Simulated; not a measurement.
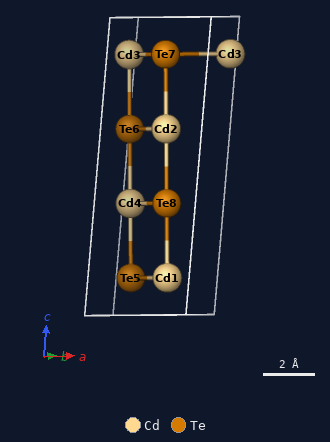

Fig. 1: The structure (ball-and-stick view of the cell of the calculation, seen at an oblique angle; atoms are numbered from 1 in the order of the input). Near neighbours in the crystal (not all of them lie inside the picture): Cd has 6 Te at 2.96 to 3.17 Å; Te has 6 Cd at 2.96 to 3.17 Å.

Single-point calculation of CdTe

CdTe (8 atoms in the cell), computed with DFT LDA, scalar-relativistic, plane waves, PAW, PAW set soft_1, no spin polarisation.

The structure derives from a Materials Project entry. Figures and captions count atoms from 1; the log counts them from 0 in places.

**What the program printed**
```
Warning: [file] the record states the generating functional pbe (its physics header spells it `PBE`), which answers neither for hamiltonian.xc's functional nor for the lda family's — results may be inconsistent (PPs are generated against a specific XC)
Warning: [file] the record states the generating functional pbe (its physics header spells it `PBE`), which answers neither for hamiltonian.xc's functional nor for the lda family's — results may be inconsistent (PPs are generated against a specific XC)
Engine: dft, x86_64-unknown-linux-gnu
Pseudopotentials: kind: paw
Pseudopotential: Cd, paw, valence charge 20, recommended cutoff 420 eV (normal), [file]
Pseudopotential: Te, paw, valence charge 16, recommended cutoff 420 eV (normal), [file]
Functional definition: SPW92
  exchange = slater_x
  correlation = pw_c
Crystal: 8 atoms, lattice volume = 208.768 Å³
Basis set: ecut = 420 eV, 4035 PW (Γ)
Bands: 87, of which v1, the nominal top of the filled ones, is band 72 counted from 1 (71 counted from 0)
Symmetry: 2 space group operations
Space group: P-1 (ITA 2), of the structure as read, at distance tolerance 5.9e-5 Å
k-points: 163 of 324
Non-local potential: Cd, projectors of the file, l = 0: 3, l = 1: 2, l = 2: 2, l = 3: 1
Non-local potential: Te, projectors of the file, l = 0: 2, l = 1: 2, l = 2: 2, l = 3: 1
PAW form: soft (Blöchl's): semilocal exchange-correlation on the pseudo side does not see the compensation charge
PAW frozen core: Cd, regenerated for the run's functional, and the local potential with it (the file was generated under x = pbe(κ = 0.804, μ = 0.2195149727645171), c = pbe(β = 0.06672455060314922))
PAW frozen core: Te, regenerated for the run's functional, and the local potential with it (the file was generated under x = pbe(κ = 0.804, μ = 0.2195149727645171), c = pbe(β = 0.06672455060314922))
PAW one-centre angular grid: Cd, 590 points (default); XC on 64 Gauss nodes
PAW one-centre angular grid: Te, 590 points (default); XC on 64 Gauss nodes
Initial density: superposition of atomic densities (chi_scale 0.1, normalization cell, long waves kept (reshape's long-wave potential 0.00 eV rms))
Initial wavefunctions: pseudopotential atomic-orbital guess
Functional: x = slater, c = lda
SCF iter   1: F=—  HF=-59782.839008 eV  |F-HF|=—  |Δ(HF+E_count)|=         —  Δρ=1.88e-2  dr2=5.92e-1  ethr=3.10e-3  ⟨swp⟩=7.6  Hψ=56461  notcnv=0  defer=210
preconditioner: auto → Kerker (q_TF=auto, 2.565 Å⁻¹)  [metal: Δε(μ)=0.013 eV  Ē_g=11.541 eV  σ=0.150 eV  W_gap=0.05  n_scr=62 (ndim 8)  ℏωp=21.8 eV  f_vac=0.002  D(μ)=3.38/eV (n_scr^D=18)]
SCF iter   2: F=—  HF=-59782.678434 eV  |F-HF|=—  |Δ(HF+E_count)|=   1.61e-1  Δρ=9.28e-3  dr2=1.71e-1  ethr=4.11e-4  ⟨swp⟩=2.0  Hψ=26524  notcnv=0  defer=1388
SCF iter   3: F=—  HF=-59782.658496 eV  |F-HF|=—  |Δ(HF+E_count)|=   1.99e-2  Δρ=3.29e-3  dr2=2.91e-2  ethr=1.19e-4  ⟨swp⟩=2.0  Hψ=21762  notcnv=0  defer=1388
SCF iter   4: F=—  HF=-59782.654557 eV  |F-HF|=—  |Δ(HF+E_count)|=   3.94e-3  Δρ=6.51e-4  dr2=3.69e-3  ethr=2.02e-5  ⟨swp⟩=1.6  Hψ=12924  notcnv=0  defer=1388
SCF iter   5: F=—  HF=-59782.654249 eV  |F-HF|=—  |Δ(HF+E_count)|=   3.08e-4  Δρ=2.79e-4  dr2=9.18e-4  ethr=2.56e-6  ⟨swp⟩=2.1  Hψ=17203  notcnv=0  defer=1388
SCF iter   6: F=—  HF=-59782.654172 eV  |F-HF|=—  |Δ(HF+E_count)|=   7.71e-5  Δρ=9.61e-5  dr2=2.02e-4  ethr=6.37e-7  ⟨swp⟩=1.9  Hψ=13875  notcnv=0  defer=1388
SCF iter   7: F=—  HF=-59782.654144 eV  |F-HF|=—  |Δ(HF+E_count)|=   2.77e-5  Δρ=3.75e-5  dr2=8.63e-6  ethr=1.40e-7  ⟨swp⟩=1.9  Hψ=13731  notcnv=0  defer=1388
SCF iter   8: F=—  HF=-59782.654070 eV  |F-HF|=—  |Δ(HF+E_count)|=   7.44e-5  Δρ=1.36e-5  dr2=5.47e-7  ethr=6.00e-9  ⟨swp⟩=2.0  Hψ=22453  notcnv=0  defer=1425
SCF iter   9: F=—  HF=-59782.654070 eV  |F-HF|=—  |Δ(HF+E_count)|=   4.43e-8  Δρ=7.34e-6  dr2=1.16e-7  ethr=6.94e-11  ⟨swp⟩=17.1  Hψ=120646  notcnv=0
SCF iter  10: F=-59782.654070 eV  HF=-59782.654070 eV  |F-HF|=1.01e-8  |Δ(HF+E_count)|=   2.47e-8  Δρ=2.15e-6  dr2=1.71e-8  ethr=6.94e-11  ⟨swp⟩=8.1  Hψ=80617  notcnv=0
SCF 1 converged in 10 iterations: F = -59782.654070 eV  dr2 = 1.71e-8
  greatest PAW one-centre occupation: 1.001 electrons in one spin orbital (limit 2), on the Cd atom at site 3 (counted from 0), in its partial waves of l = 0
```

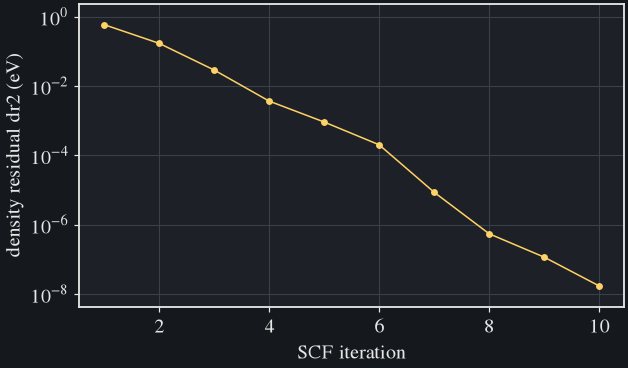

Fig. 2: Convergence of the self-consistent field: density residual dr2 against the SCF iteration. The residual falls at every step.

```
SCF converged after 10 iterations
Free energy (F): -59782.654070 eV
Harris-Foulkes:  -59782.654070 eV  (|F-HF|=1.01e-8)
Internal energy: -59782.615571 eV  (E = F + TS)
E sigma→0 (E₀):  -59782.634820 eV
Entropy (-TS):   -0.038499 eV (-4.812 meV/atom)
Fermi energy:    11.225565 eV
--- Per-component energies (eV) ---
  E_band       = -2666.383633
  E_kinetic    = 2463.447404
  E_local      = -19091.532763  (includes V_loc(G=0)·N_el)
  E_nonlocal   = 794.857777
  E_hartree    = 9098.494855
  E_xc         = -1113.600022
  E_vxc        = -1198.614948  (∫ρ·V_xc dr)
  E_paw        = -33929.616954  (= ΣΔE_a)
  E_vpaw       = -3831.534681  (= ΣTr[D̂ρ^β])
  E_aug_tail   = 0.001503  (compensation charges beyond the density's cutoff)
  E_ewald      = -18010.448217
  E_core_change = 5.780846  (= ΣΔE_core)
  E_smearing   = -0.038499  (= −TS)
  E_closure    = 0.000000  (closes the sum)
  Σ components = -59782.654070   (vs F -59782.654070, Δ=0.00e0)
--- Forces (eV/Å), atoms counted from 1 ---
  atom   1  Cd    -0.02149406     0.00655572     0.00333553
  atom   2  Cd    -0.00862946     0.00477396     0.05963635
  atom   3  Cd     0.02149406    -0.00655572    -0.00333553
  atom   4  Cd     0.00862946    -0.00477396    -0.05963635
  atom   5  Te     0.28997457    -0.21042825     0.11531093
  atom   6  Te    -0.04007271     0.02744273    -0.06683960
  atom   7  Te    -0.28997457     0.21042825    -0.11531093
  atom   8  Te     0.04007271    -0.02744273     0.06683960
  max |Σ_I F_I| component: 1.39e-17 eV/Å
--- Stress (GPa, compression-positive) ---
        0.100025       0.094851       0.954573
        0.094851      -0.403566      -0.790890
        0.954573      -0.790890      -0.339455
  P = ⅓ Tr σ = -0.2143 GPa (-2.143 kbar)
--- Band table (eV; the first three rows and the last of 163) ---
  k-point 0: bands = ["-91.0878", "-91.0878", "-91.0002", "-91.0002", "-52.2306", "-52.2294", "-52.2230", "-52.2229", "-52.2162", "-52.2162", "-52.1374", "-52.1373", "-52.1362", "-52.1361", "-52.1315", "-52.1313", "-25.1834", "-25.1823", "-25.1773", "-25.1752", "-25.1629", "-25.1628", "-25.1614", "-25.1577", "-25.1517", "-25.1509", "-25.0701", "-25.0695", "-25.0684", "-25.0682", "-25.0631", "-25.0631", "-25.0585", "-25.0571", "-25.0561", "-25.0552", "-1.0686", "-0.4777", "-0.4154", "0.0119", "2.6631", "2.6823", "2.6959", "2.6999", "2.7234", "2.7383", "2.7550", "2.7654", "2.7717", "2.8014", "2.8076", "2.8178", "2.8186", "2.8321", "2.8643", "2.8759", "2.8894", "2.9605", "2.9716", "3.6845", "6.5613", "8.1520", "8.2706", "8.7889", "8.9461", "9.2562", "9.6010", "9.6160", "9.8145", "9.8927", "10.3816", "10.5670", "11.1495", "11.4525", "12.5486", "12.8045", "15.4337", "15.7851", "16.3175", "16.3461", "17.3661", "17.9030", "18.3386", "18.5570", "18.6585", "18.8503", "18.8791"]
  k-point 1: bands = ["-91.0878", "-91.0878", "-91.0002", "-91.0002", "-52.2306", "-52.2294", "-52.2230", "-52.2229", "-52.2162", "-52.2162", "-52.1374", "-52.1373", "-52.1362", "-52.1361", "-52.1315", "-52.1313", "-25.1834", "-25.1823", "-25.1773", "-25.1752", "-25.1629", "-25.1628", "-25.1614", "-25.1577", "-25.1517", "-25.1509", "-25.0701", "-25.0695", "-25.0684", "-25.0682", "-25.0631", "-25.0631", "-25.0584", "-25.0571", "-25.0561", "-25.0552", "-1.0238", "-0.6753", "-0.2379", "-0.0095", "2.6590", "2.6695", "2.6889", "2.7074", "2.7201", "2.7380", "2.7628", "2.7666", "2.8007", "2.8061", "2.8072", "2.8213", "2.8323", "2.8443", "2.8788", "2.8952", "2.9068", "2.9604", "2.9653", "3.5209", "6.7755", "7.7316", "8.6776", "8.8631", "8.9907", "9.2058", "9.3295", "9.7376", "9.9717", "9.9867", "10.2728", "10.4805", "10.6908", "11.5061", "12.3160", "13.5858", "15.4381", "15.8459", "15.8771", "16.6805", "17.3834", "17.8957", "18.0724", "18.4190", "18.4434", "18.5690", "18.8668"]
  k-point 2: bands = ["-91.0878", "-91.0878", "-91.0002", "-91.0002", "-52.2306", "-52.2294", "-52.2230", "-52.2229", "-52.2162", "-52.2162", "-52.1374", "-52.1373", "-52.1362", "-52.1361", "-52.1315", "-52.1313", "-25.1834", "-25.1823", "-25.1773", "-25.1752", "-25.1629", "-25.1628", "-25.1614", "-25.1577", "-25.1517", "-25.1509", "-25.0701", "-25.0695", "-25.0684", "-25.0682", "-25.0631", "-25.0631", "-25.0584", "-25.0571", "-25.0561", "-25.0552", "-0.9306", "-0.8341", "-0.1152", "-0.0634", "2.6587", "2.6673", "2.6902", "2.7150", "2.7220", "2.7235", "2.7579", "2.7668", "2.8007", "2.8040", "2.8148", "2.8181", "2.8326", "2.8374", "2.8883", "2.9155", "2.9545", "2.9605", "3.1131", "3.2491", "7.2112", "7.2684", "8.8889", "8.9509", "9.0611", "9.1769", "9.3967", "9.4645", "9.9259", "10.2187", "10.3091", "10.3800", "10.5210", "11.0101", "12.8721", "13.6332", "15.5335", "15.7023", "16.5448", "16.7042", "16.7670", "17.4109", "17.9569", "18.3627", "18.3954", "18.5645", "18.9545"]
  k-point 162: bands = ["-91.0878", "-91.0878", "-91.0002", "-91.0002", "-52.2306", "-52.2295", "-52.2231", "-52.2230", "-52.2164", "-52.2164", "-52.1375", "-52.1374", "-52.1362", "-52.1362", "-52.1315", "-52.1314", "-25.1835", "-25.1821", "-25.1764", "-25.1743", "-25.1624", "-25.1616", "-25.1605", "-25.1576", "-25.1520", "-25.1509", "-25.0699", "-25.0698", "-25.0677", "-25.0675", "-25.0620", "-25.0618", "-25.0585", "-25.0576", "-25.0552", "-25.0550", "-0.1690", "0.0568", "0.1817", "0.3946", "2.5380", "2.5668", "2.5867", "2.6151", "2.6424", "2.6485", "2.6609", "2.6848", "2.7088", "2.7519", "2.7700", "2.7994", "2.8181", "2.8873", "2.8968", "2.9161", "2.9349", "2.9413", "2.9536", "3.0442", "5.5217", "5.8657", "6.1640", "6.8968", "8.6959", "9.1641", "9.8066", "10.0879", "10.4017", "10.5499", "10.6974", "11.1408", "13.1888", "13.5353", "13.9032", "14.1719", "14.5787", "14.9998", "15.2781", "15.4096", "15.4238", "16.3418", "16.7910", "17.3327", "17.4050", "17.7207", "18.1247"]
```

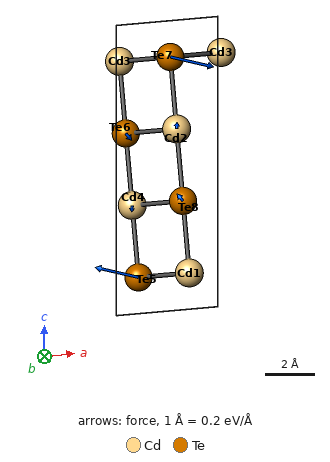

Fig. 3: Forces on the atoms as blue arrows (ball-and-stick view of the cell of the calculation, along the b axis; atoms are numbered from 1 in the order of the input); the smallest are left out. The largest act on Te5, Te7 (0.38 eV/Å). The geometry is not a stationary point of this energy.

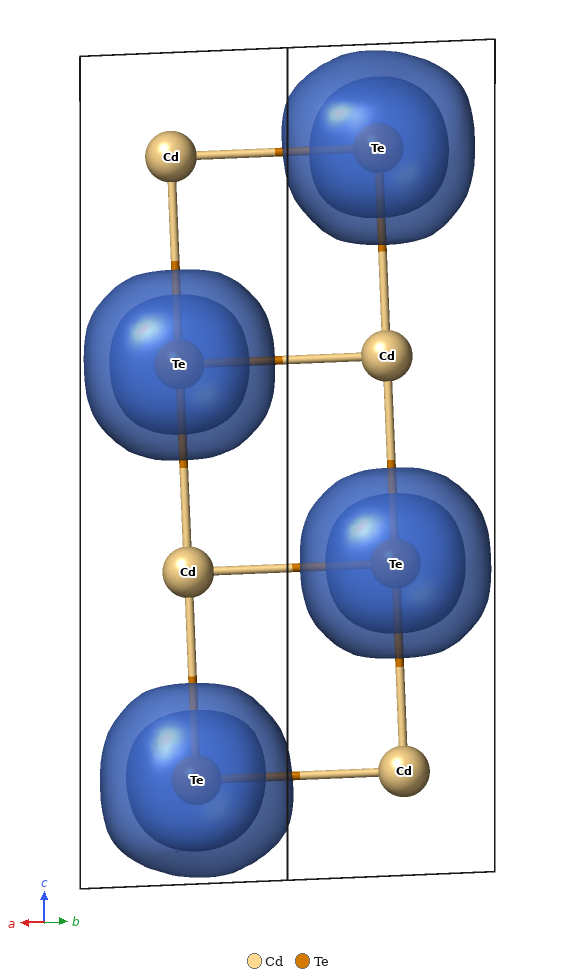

Fig. 4: Isosurface of the ELF at 0.55 (blue), seen along [110]. Core shells and regions of very low density are left out. Sticks mark near contacts. The outline is the cell set on symmetry axes. Along the contacts the grid gives the following. Cd–Te (2.96 Å): the ELF peaks at about 0.65 in the valence shell of Te, 1.2 Å from its nucleus, and drops to about 0.20 between the two atoms. Cd–Te (3.17 Å): the ELF peaks at about 0.65 in the valence shell of Te, 1.2 Å from its nucleus, and drops to about 0.15 between the two atoms. Core electrons are frozen (PAW), so the fields are smoothed inside the atomic spheres.

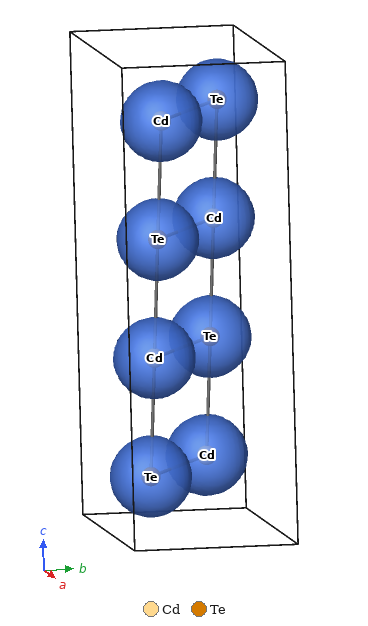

Fig. 5: Isosurface of the valence pseudo-density at 0.6 e/Å³ (blue), seen slightly off an axis. Sticks mark near contacts. The outline is the cell set on symmetry axes. At this value the density breaks into separate islands; it holds about 80 % of the electrons treated as valence (semicore included). It is pinched off along the Cd–Te (2.96 Å) and Cd–Te (3.17 Å) contacts. On the grid the lowest density along these lines, outside the cores, is 0.25 e/Å³ (Cd–Te, 2.96 Å) and 0.18 e/Å³ (Cd–Te, 3.17 Å).

The run was set up as follows.

**Input**
```yaml
crystal:
  lattice:
    - [-2.9644682299, 2.9645678648, 0.0]
    - [-2.9644682299, -2.9645678648, 0.0]
    - [-0.9881560766, 0.4940946441, 11.877545017]
  atoms:
    - { symbol: Cd, position: [0.7184142938, 0.2399190395, 0.125] }
    - { symbol: Cd, position: [0.5934142938, 0.1982523729, 0.625] }
    - { symbol: Cd, position: [0.0315857062, 0.6767476271, 0.875] }
    - { symbol: Cd, position: [0.1565857062, 0.7184142938, 0.375] }
    - { symbol: Te, position: [0.2185131977, 0.7398201356, 0.125] }
    - { symbol: Te, position: [0.0935131977, 0.698153469, 0.625] }
    - { symbol: Te, position: [0.5314868023, 0.176846531, 0.875] }
    - { symbol: Te, position: [0.6564868023, 0.2185131977, 0.375] }
basis:
  ecutwfc: 420
kpoints:
  mp_grid: { grid: [9, 9, 4] }
hamiltonian:
  xc: lda
  pseudopotentials: { kind: paw, paw: { folder: soft_1 } }
scf:
  occupations: { method: gaussian, width: 0.15 }
output:
  forces: true
  stress: true
  eigenvalues: true
  write_density: true
  write_potential: true
  elf: true
  volumetric_format: npy
```

Launched with:
```bash
dft run input.yaml --threads 4 --pin off --max-ram 8192MiB --backend cpu --events-out ev --progress --plain --runs-dir out
```

**Key numbers**

| quantity | value |
| --- | --- |
| outcome | converged |
| space group (tolerance 0.01 Å) | P-1 (2) |
| electrons treated | 144 |
| free energy | −59782.6541 eV |
| Fermi energy | 11.226 eV |
| gap on the k-point mesh | none (metallic) |
| pressure | −0.21 GPa |
| largest force (length of the vector) | 0.376 eV/Å |
| hardware | 4 threads of AMD EPYC (Zen 5), 24 GiB of memory available, shared host |
| wall time | 18 s (CPU time 71 s) |
| peak memory | 2 GiB |

**Remarks**

The program warns: the PAW datasets were made with another functional.
